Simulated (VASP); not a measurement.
# Sc3CoC4 with r2SCAN: from relaxation to properties, part 2 of 4

What structure and properties does r2SCAN give Sc3CoC4, and how near are they to the measured ones? The start is a cell from a database of measured crystal structures.

VASP 6.6.1, plane waves and PAW; the level of theory is named at each step.

So far: The starting structure; Full relaxation (r2SCAN).

## Step 2: Full relaxation (r2SCAN) (continued)

Level of this step: r2SCAN, spin-polarised from a ferromagnetic start (one magnetic atom a cell); plane waves and PAW (Sc_sv, Co, C) (VASP).

The steps of the relaxation:

```
step  energy less that of the first step (eV)  largest force (eV/Å)  pressure (GPa)  volume (Å³)
   1                                   0.0000                0.1600           -0.50        88.84
   2                                  -0.0145                0.2683            1.09        88.39
   3                                  -0.0145                0.2816            1.19        88.36
   4                                  -0.0202                0.0881           -0.02        88.77
   5                                  -0.0205                0.0647            0.20        88.70
   6                                  -0.0209                0.0317           -0.05        88.82
   7                                  -0.0210                0.0191           -0.17        88.87
   8                                  -0.0211                0.0121           -0.02        88.80
   9                                  -0.0211                0.0105            0.05        88.78
  10                                  -0.0211                0.0105            0.05        88.78
  11                                  -0.0211                0.0110            0.08        88.79
  12                                  -0.0211                0.0113            0.04        88.80
  13                                  -0.0211                0.0117           -0.03        88.80
  14                                  -0.0211                0.0076            0.01        88.79
```

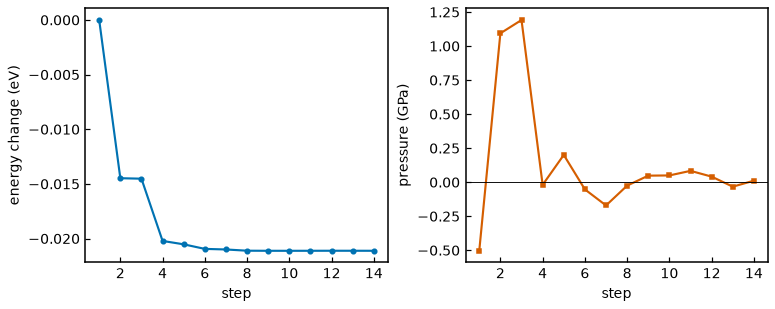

Energy and pressure along the relaxation.

```
conventional cell, symmetrised  before   after  change
                         a (Å)   3.393   3.438  +1.3 %
                         b (Å)   4.369   4.325  -1.0 %
                         c (Å)  11.985  11.943  -0.4 %
              volume (Å³/atom)   11.11   11.10  -0.1 %
```

The atoms that moved most (Å, as changes of fractional coordinates times the final cell):

```
atom     dx      dy      dz  length
  C5  0.000  -0.006  -0.016   0.017
  C7  0.000   0.006   0.016   0.017
  C6  0.000   0.006  -0.016   0.017
  C8  0.000  -0.006   0.016   0.017
```

Final coordinates:

```xyz
8
Lattice="-3.4379 0.0000 0.0000 0.0000 4.3248 0.0000 1.7189 -2.1624 -5.9715" Properties=species:S:1:pos:R:3 pbc="T T T"
Sc    0.0000    2.1624    0.0000
Sc    0.0000    0.0000   -2.2463
Sc   -1.7189    2.1624   -3.7252
Co   -1.7189    0.0000    0.0000
C     0.0000   -0.7256   -4.4970
C     0.0000    0.7256   -4.4970
C    -1.7189    2.8880   -1.4745
C    -1.7189    1.4368   -1.4745
```

Numbers from this step:

* electrons: 58
* bands: 43
* irreducible k points: 95
* symmetry operations: 8
* free energy (TOTEN): -91.3596 eV
* energy at zero smearing: -91.3576 eV
* Fermi energy: 6.929 eV
* pressure: 0.01165 GPa
* moment of the cell, from the last line of the log: 0.0998 μB
* metallic: yes
* SCF cycles over all ionic steps: 108

Spin moment in the PAW sphere by atom:

```
atom  spin moment in the PAW sphere (μB)
 Sc1                              0.0050
 Sc2                              0.0030
 Sc3                              0.0030
 Co4                              0.0830
  C5                              0.0000
  C6                              0.0000
  C7                              0.0000
  C8                              0.0000
```

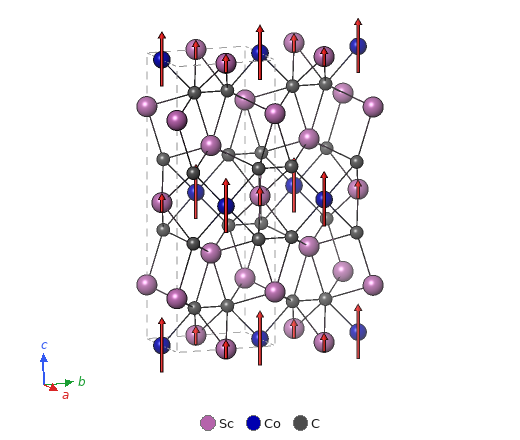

Spin moment in the PAW sphere as arrows, the longest 0.083 μB. Up and down stand for the sign. Arrows give size and sign along the axis of quantisation, drawn up and down the page. Each arrow also spans its atom, so small moments look longer than they are. 1×2×1 conventional cells are drawn. Some periodic images of atoms are drawn too.

It ends with a largest force of 0.008 eV/Å and a pressure of 0.01 GPa. The volume lies -0.1 % from that of the database's start, which holds the thermal and zero-point expansion of its experiment.

## Step 3: Single point with fields (r2SCAN)

The relaxed cell gets a fresh self-consistent run, on a basis set for its own volume, to fix the density and to check the remaining stress.

File INCAR:

```
SYSTEM = Sc3CoC4
PREC = Accurate
ENCUT = 520
EDIFF = 1E-06
NELM = 100
ISMEAR = 0
SIGMA = 0.05
LREAL = .FALSE.
ALGO = Normal
METAGGA = R2SCAN
LASPH = .TRUE.
NBANDS = 43
ISPIN = 2
MAGMOM = 0 0 0 2 0 0 0 0
LMAXMIX = 4
LORBIT = 11
LWAVE = .FALSE.
LCHARG = .TRUE.
ISIF = 2
LELF = .TRUE.
LVHAR = .TRUE.
```

File POSCAR:

```
Sc3CoC4
1.0
   -3.4378842987      0.0000000000      0.0000000000
    0.0000000000      4.3248151082      0.0000000000
    1.7189421493     -2.1624075541     -5.9715049051
Sc Co C
3 1 4
Direct
    0.0000000000      0.5000000000      0.0000000000
    0.1880829397      0.1880829397      0.3761658795
    0.8119170603      0.8119170603      0.6238341205
    0.5000000000      0.0000000000      0.0000000000
    0.3765348697      0.2087679049      0.7530697394
    0.3765348697      0.5443018345      0.7530697394
    0.6234651303      0.7912320951      0.2469302606
    0.6234651303      0.4556981655      0.2469302606
```

File KPOINTS:

```
Automatic mesh
0
Gamma
8 8 8
0 0 0
```

The projector-augmented-wave data sets are Sc_sv, Co and C (PBE family, release 64).

Launch:

```
mpirun -np 4 vasp_std
```

Log:

```text
[banner, memory and clock lines left out]
running    4 mpi-ranks, on    1 nodes
 distrk:  each k-point on    4 cores,    1 groups
 distr:  one band on    1 cores,    4 groups

 POSCAR found type information on POSCAR ScCoC
 POSCAR found :  3 types and       8 ions
 [... a notice as in an earlier step ...]

 LDA part: xc-table for (None), standard interpolation
|                                                                             |
|           W    W    AA    RRRRR   N    N  II  N    N   GGGG   !!!           |
|           W    W   A  A   R    R  NN   N  II  NN   N  G    G  !!!           |
|           W    W  A    A  R    R  N N  N  II  N N  N  G       !!!           |
|           W WW W  AAAAAA  RRRRR   N  N N  II  N  N N  G  GGG   !            |
|           WW  WW  A    A  R   R   N   NN  II  N   NN  G    G                |
|           W    W  A    A  R    R  N    N  II  N    N   GGGG   !!!           |
|                                                                             |
|     The number of bands has been changed from the values supplied in        |
|     The orbitals not found in the WAVECAR file will be initialized with     |
|     random numbers, which is usually adequate. For correlated               |
|     calculations, however, you should redo the groundstate calculation.     |
|     I found NBANDS = 43. Now, NBANDS = 44.                                  |
|                                                                             |

 POSCAR, INCAR and KPOINTS ok, starting setup
 FFT: planning ... GRIDC
 FFT: planning ... GRID_SOFT
 FFT: planning ... GRID
 WAVECAR not read
 entering main loop
       N       E                     dE             d eps       ncg     rms          rms(c)
DAV:   1     0.830026193506E+03    0.83003E+03   -0.26230E+04 16768   0.153E+03
DAV:   2    -0.117262872412E+02   -0.84175E+03   -0.81691E+03 17624   0.571E+02
DAV:   3    -0.110575116314E+03   -0.98849E+02   -0.93724E+02 26056   0.208E+02
DAV:   4    -0.118573482954E+03   -0.79984E+01   -0.78092E+01 27652   0.571E+01
DAV:   5    -0.118849470778E+03   -0.27599E+00   -0.27481E+00 27552   0.127E+01    0.361E+01
DAV:   6    -0.124328012524E+03   -0.54785E+01   -0.40689E+02 22464   0.143E+02    0.769E+01
DAV:   7    -0.972045978775E+02    0.27123E+02   -0.53946E+01 25864   0.764E+01    0.217E+01
DAV:   8    -0.920254433061E+02    0.51792E+01   -0.26182E+01 23280   0.694E+01    0.154E+01
DAV:   9    -0.914539981869E+02    0.57145E+00   -0.15229E+01 25808   0.268E+01    0.670E+00
DAV:  10    -0.914051782100E+02    0.48820E-01   -0.12334E+00 27992   0.706E+00    0.412E+00
DAV:  11    -0.913721485658E+02    0.33030E-01   -0.12599E-01 29352   0.291E+00    0.238E+00
DAV:  12    -0.913627511958E+02    0.93974E-02   -0.31061E-02 28440   0.118E+00    0.154E+00
DAV:  13    -0.913617598870E+02    0.99131E-03   -0.68155E-03 26344   0.596E-01    0.104E+00
DAV:  14    -0.913591554568E+02    0.26044E-02   -0.58824E-03 24080   0.629E-01    0.537E-01
DAV:  15    -0.913588395600E+02    0.31590E-03   -0.43609E-03 28376   0.409E-01    0.196E-01
DAV:  16    -0.913591585832E+02   -0.31902E-03   -0.20065E-03 25488   0.281E-01    0.620E-02
DAV:  17    -0.913594067556E+02   -0.24817E-03   -0.12638E-03 26624   0.244E-01    0.123E-01
DAV:  18    -0.913594449127E+02   -0.38157E-04   -0.39596E-04 26268   0.115E-01    0.933E-02
DAV:  19    -0.913594632165E+02   -0.18304E-04   -0.52080E-04 25832   0.158E-01    0.686E-02
DAV:  20    -0.913594615370E+02    0.16795E-05   -0.66882E-05 23212   0.450E-02    0.480E-02
DAV:  21    -0.913594626110E+02   -0.10740E-05   -0.59118E-05 23972   0.569E-02    0.363E-02
DAV:  22    -0.913594607250E+02    0.18860E-05   -0.30029E-05 23288   0.351E-02    0.138E-02
DAV:  23    -0.913594611597E+02   -0.43468E-06   -0.56590E-06 17020   0.132E-02
   1 F= -.91359461E+02 E0= -.91357469E+02  d E =-.398398E-02  mag=     0.1026
```

The job ended after 7.9 min (4 MPI ranks of Intel Xeon 6975P-C (Granite Rapids), shared host; peak memory 1.3 GiB; 32 min of CPU time).

Parts of OUTCAR (step 3):

```text
  LATTYP: Found a body centered orthorhombic cell.
 ALAT       =     3.4378842987
 B/A-ratio  =     1.2579873935
 C/A-ratio  =     3.4739417539

The static configuration has the point symmetry D_2h.

 Found     95 irreducible k-points:

   k-points           NKPTS =     95   k-points in BZ     NKDIM =     95   number of bands    NBANDS=     44

   ENCUT  =  520.0 eV  38.22 Ry    6.18 a.u.   6.39  8.04 12.23*2*pi/ulx,y,z

   NELECT =      58.0000    total number of electrons

 E-fermi :   6.9291

 spin component 1
 k-point     1 :       0.0000    0.0000    0.0000
  band No.  band energies     occupation
    ...
     23       3.8909      1.00000
     24       4.2793      1.00000
     25       5.0518      1.00000
     26       5.4622      1.00000
     27       5.7415      1.00000
     28       7.0610      0.00010
     29       7.5782      0.00000
     30       7.6943      0.00000
     31       7.7003      0.00000
     32       7.8974      0.00000
    ...

 k-point     2 :       0.1250    0.0000    0.0000
  band No.  band energies     occupation
    ...
     24       4.3128      1.00000
     25       4.9503      1.00000
     26       5.5234      1.00000
     27       5.6427      1.00000
     28       6.7837      0.99998
     29       7.0152      0.00745
     30       7.5507      0.00000
     31       7.8394      0.00000
     32       8.2972      0.00000
     33       8.7393      0.00000
    ...

 k-point     3 :       0.2500    0.0000    0.0000
  band No.  band energies     occupation
    ...
     25       4.7991      1.00000
     26       5.4247      1.00000
     27       5.6544      1.00000
     28       6.0876      1.00000
     29       6.4886      1.00000
     30       7.6716      0.00000
     31       7.8499      0.00000
     32       8.2536      0.00000
     33       9.6090      0.00000
     34       9.6288      0.00000
    ...

 k-point     4 :       0.3750    0.0000    0.0000
  band No.  band energies     occupation
    ...
     25       5.1471      1.00000
     26       5.2767      1.00000
     27       5.5039      1.00000
     28       5.7847      1.00000
     29       6.0391      1.00000
     30       6.9558      0.22586
     31       7.8431      0.00000
     32       8.7781      0.00000
     33       9.4250      0.00000
     34       9.9741      0.00000
    ...

  Total       -0.0264049     -0.0384355     -0.0145971      0.0000000      0.0000000     -0.0000000
  in kB       -0.4764890     -0.6935864     -0.2634122      0.0000000      0.0000000     -0.0000000
  external PRESSURE =      -0.4778292 kB  Pullay stress =       0.0000000 kB

 POSITION                                       TOTAL-FORCE (eV/Angst)
 -----------------------------------------------------------------------------------
      0.00000      2.16241      0.00000        -0.000000      0.000000     -0.000000
      0.00000     -0.00000     -2.24628        -0.000000      0.000000     -0.006649
     -1.71894      2.16241     -3.72523         0.000000      0.000000      0.006649
     -1.71894      0.00000      0.00000         0.000000      0.000000     -0.000000
     -0.00000     -0.72556     -4.49696        -0.000000      0.006569     -0.003617
     -0.00000      0.72556     -4.49696        -0.000000     -0.006569     -0.003617
     -1.71894      2.88797     -1.47455         0.000000     -0.006569      0.003617
     -1.71894      1.43685     -1.47455         0.000000      0.006569      0.003617
 -----------------------------------------------------------------------------------
    total drift:                               -0.000000      0.000000      0.000000

  FREE ENERGIE OF THE ION-ELECTRON SYSTEM (eV)
  ---------------------------------------------------
  free  energy   TOTEN  =       -91.3594611597 eV

  energy  without entropy=      -91.3554771778  energy(sigma->0) =      -91.35746917

 total charge
# of ion       s       p       d       tot
------------------------------------------
    1        2.190   6.234   1.214   9.638
    2        2.200   6.221   1.144   9.564
    3        2.200   6.221   1.144   9.564
    4        0.484   0.656   7.354   8.495
    5        0.879   1.564   0.000   2.444
    6        0.879   1.564   0.000   2.444
    7        0.879   1.564   0.000   2.444
    8        0.879   1.564   0.000   2.444
--------------------------------------------------
tot         10.592  25.589  10.855  47.036

 magnetization (x)
# of ion       s       p       d       tot
------------------------------------------
    1        0.000   0.000   0.004   0.005
    2        0.000   0.000   0.003   0.003
    3        0.000   0.000   0.003   0.003
    4        0.001   0.004   0.082   0.087
    5       -0.000  -0.000   0.000  -0.000
    6       -0.000  -0.000   0.000  -0.000
    7       -0.000  -0.000   0.000  -0.000
    8       -0.000  -0.000   0.000  -0.000
--------------------------------------------------
tot          0.002   0.005   0.092   0.098

[... 3 parts as in an earlier step ...]

[... 11 further parts left out ...]
```

With spin, VASP writes an ELF for each channel.

Numbers from this step:

```
electronic steps                                  : 23
bands                                             : 44
free energy (TOTEN)                               : -91.3595 eV
energy at zero smearing                           : -91.3575 eV
pressure                                          : -0.04778 GPa
moment of the cell, from the last line of the log : 0.1026 μB
```

Valence electrons inside each PAW sphere by angular momentum. Sphere charges, by row:

```
atom  s (e)  p (e)  d (e)  tot (e)
 Sc1   2.19  6.234  1.214    9.638
 Sc2    2.2  6.221  1.144    9.564
 Sc3    2.2  6.221  1.144    9.564
 Co4  0.484  0.656  7.354    8.495
  C5  0.879  1.564      0    2.444
  C6  0.879  1.564      0    2.444
  C7  0.879  1.564      0    2.444
  C8  0.879  1.564      0    2.444
```

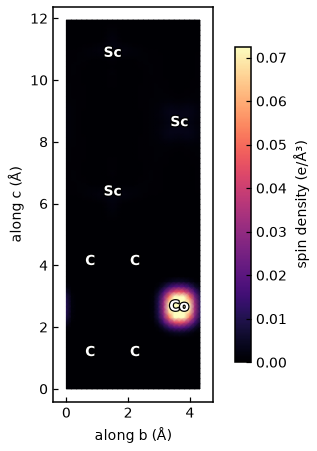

Spin density in the bc plane of the conventional cell at fractional x = 0.000, with atoms of Sc and Co and C within 0.2 Å of it. The map starts off the cell's origin, so that atoms lie inside it.

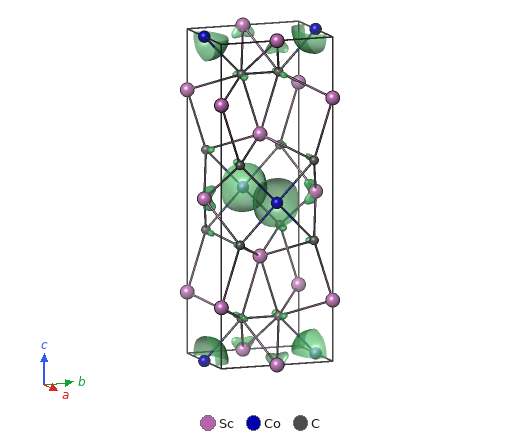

Surface of spin density = 0.0025 e/Å³, which holds about 70 % of the integral of its size.

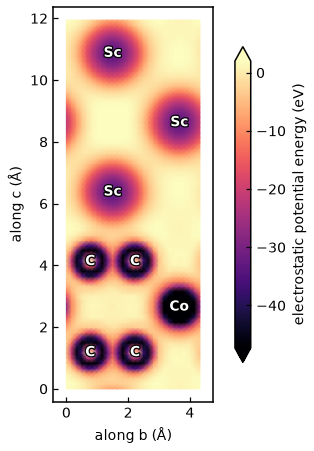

Electrostatic potential energy in the bc plane of the conventional cell at fractional x = 0.000, with atoms of Sc and Co and C within 0.2 Å of it. With pseudopotentials it is smooth inside the atoms' cores, unlike the true potential. The map starts off the cell's origin, so that atoms lie inside it.

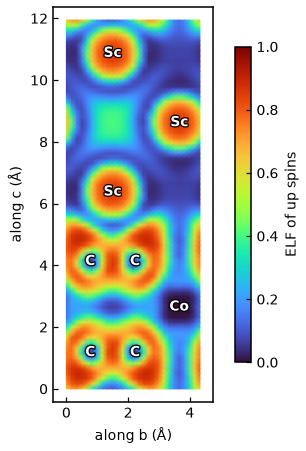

ELF of up spins in the bc plane of the conventional cell at fractional x = 0.000, with atoms of Sc and Co and C within 0.2 Å of it. It is the smooth field of the valence electrons, not physical close to the nuclei. The map starts off the cell's origin, so that atoms lie inside it.

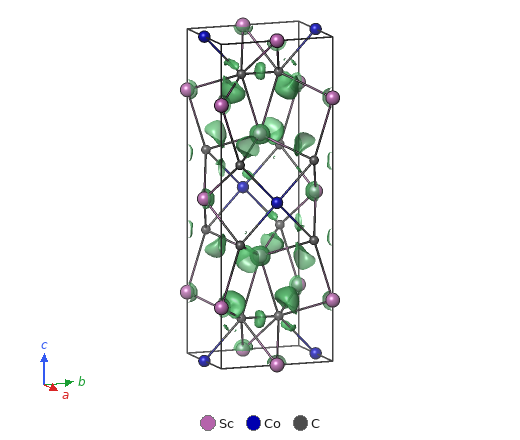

Surface of ELF of up spins = 0.81.

In this run the pressure is -0.05 GPa, small enough to go on.

(Part 2 of 4 ends here.)

[Lines on the potential files, build, host, timing and source positions are cut from VASP's logs without a mark.]

[Logs are printed without paths, hosts, clocks, repeated set-up lines and the standing remarks that a program may print on its own settings, such as how far it seeks lower states.]

[Hosts, paths, dates, database ids (printed as entryN), source tags and the programs' standing remarks are cut or masked in the printed files.]

[A measured line is paired with the nearest computed mode of its activity, which favours agreement.]

[In band tables of VASP the shares of atoms and orbitals are scaled to a sum of 1 inside the atoms' spheres.]
